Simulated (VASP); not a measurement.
# Zone-centre vibrations of GaN

GaN in the cubic space group F4̄3m, a = 4.463 Å. Zone-centre modes computed with LDA in VASP, at the computed lattice constants. Each line is drawn with a width of 8 cm⁻¹, chosen for the plot; the lines are those of transverse modes, and the longitudinal ones of polar modes lie higher.

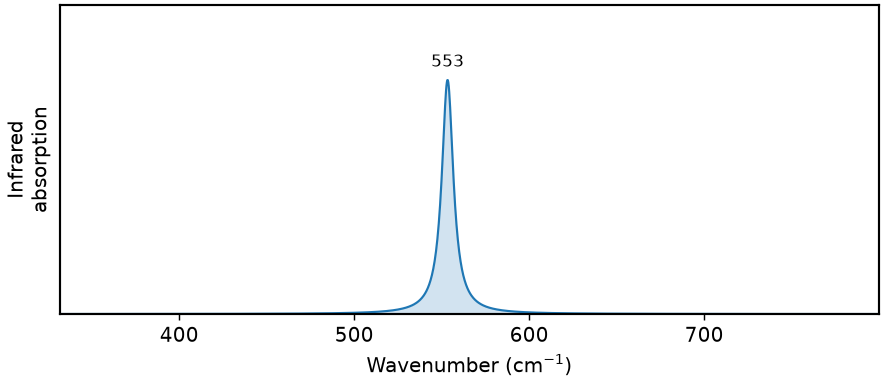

With two atoms in the primitive cell there are 3 optical modes. The two transverse ones lie at 553.3 cm⁻¹; the longitudinal one is lifted by its electric field.

Measured cost: 2.8 min on 4 MPI ranks of Intel Xeon 6975P-C (Granite Rapids), shared host (VASP, DFPT phonons and dielectric response, LDA, GaN, 2 atoms, k-mesh 16×16×16, cutoff 560 eV).
